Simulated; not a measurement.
# LaAlS3: a trial structure relaxed

The task: take a trial cell of LaAlS3 to zero force and stress.

Method: DFT PBE, scalar-relativistic, plane waves, PAW.

**1. The starting structure**

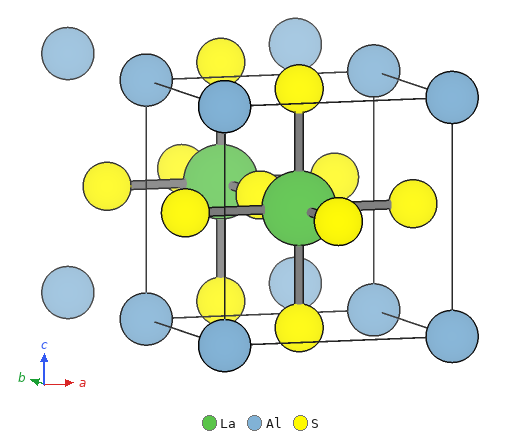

The starting structure, seen slightly off an axis (lanthanum green, aluminium light blue, sulfur yellow). 1×2×1 cells are drawn. Atoms on the faces are drawn again on the opposite ones.

Structure file:

```xyz
5
Lattice="4.7993 0.0000 0.0000 0.0000 4.7993 0.0000 0.0000 0.0000 4.7993" Properties=species:S:1:pos:R:3 pbc="T T T"
La    2.3997    2.3997    2.3997
Al    0.0000    0.0000    0.0000
S     2.3997    0.0000    2.3997
S     0.0000    2.3997    2.3997
S     2.3997    2.3997    0.0000
```

Recipe of the guess: species swapped into a database cell of Cr3PdN (Pm-3m, No. 221), with S on the Cr sites, Al on the Pd sites and La on the N sites. Lengths come from tabulated atomic sizes and are only a guess.

**2. Probe: one point on a coarse mesh**

Contents of input.yaml:

```yaml
crystal:
  lattice:
    - [4.79932098, 0.0, 0.0]
    - [0.0, 4.79932098, 0.0]
    - [0.0, 0.0, 4.79932098]
  atoms:
    - { symbol: La, position: [0.5, 0.5, 0.5] }
    - { symbol: Al, position: [0.0, 0.0, 0.0] }
    - { symbol: S, position: [0.5, 0.0, 0.5] }
    - { symbol: S, position: [0.0, 0.5, 0.5] }
    - { symbol: S, position: [0.5, 0.5, 0.0] }
basis:
  ecutwfc: 420
kpoints:
  mp_grid: { grid: [4, 4, 4] }
hamiltonian:
  xc: pbe
scf:
  occupations: { method: gaussian, width: 0.1 }
  lower_state_search: "off"
output:
  forces: true
  stress: true
  eigenvalues: true
```

Run with:

```sh
> dft run input.yaml --threads 1 --pin off --max-ram 2048MiB --backend cpu --events-out ev --progress --plain --runs-dir out
```

The program printed, cut to the lines that bear on the results:

```text
Warning: RAYON_NUM_THREADS=1 ignored (pool sized by the plan → 1); use --threads N
[...]
Pseudopotentials: kind: paw
Pseudopotential: La, paw, valence charge 11, recommended cutoff 420 eV (normal), La.paw
Pseudopotential: Al, paw, valence charge 3, recommended cutoff 420 eV (normal), Al.paw
Pseudopotential: S, paw, valence charge 6, recommended cutoff 420 eV (normal), S.paw
Functional definition: PBE
[...]
Crystal: 5 atoms, lattice volume = 110.545 Å³
Basis set: ecut = 420 eV, 2109 PW (Γ), exchange–correlation on 72×72×72 points (8 copies of the dense FFT grid, shifted against one another)
Bands: 21, of which v1, the nominal top of the filled ones, is band 16 counted from 1 (15 counted from 0)
Symmetry: 48 space group operations
[...]
Fermi energy:    7.093368 eV
[...]
--- Forces (eV/Å), atoms counted from 1 ---
  atom   1  La     0.00000000     0.00000000     0.00000000
  atom   2  Al    -0.00000000    -0.00000000    -0.00000000
  atom   3  S      0.00000000    -0.00000000    -0.00000000
  atom   4  S      0.00000000     0.00000000    -0.00000000
  atom   5  S      0.00000000     0.00000000     0.00000000
[...]
--- Stress (GPa, compression-positive) ---
       25.630896      -0.000000       0.000000
       -0.000000      25.630896       0.000000
        0.000000       0.000000      25.630896
  P = ⅓ Tr σ = 25.6309 GPa (256.309 kbar)
--- Band table (eV; the first three rows and the last of 10) ---
  k-point 0: bands = ["-23.4582", "-8.3595", "-8.3595", "-8.3595", "-5.2083", "-5.0738", "-5.0738", "4.7167", "4.7722", "4.7722", "4.7722", "5.6059", "5.6059", "5.6059", "7.7922", "7.7922", "7.7922", "8.9550", "8.9550", "8.9550", "12.0220"]
[...]
```

Wall time 1.6 s (1 thread of Arm Neoverse V2, shared host); peak memory 0.35 GiB.

From the probe: pressure 25.6 GPa, largest force 0.00 eV/Å, gap on this mesh none (metal). A guess like this is first relaxed loosely on the coarse mesh.

(Part 1 of 3 ends here.)
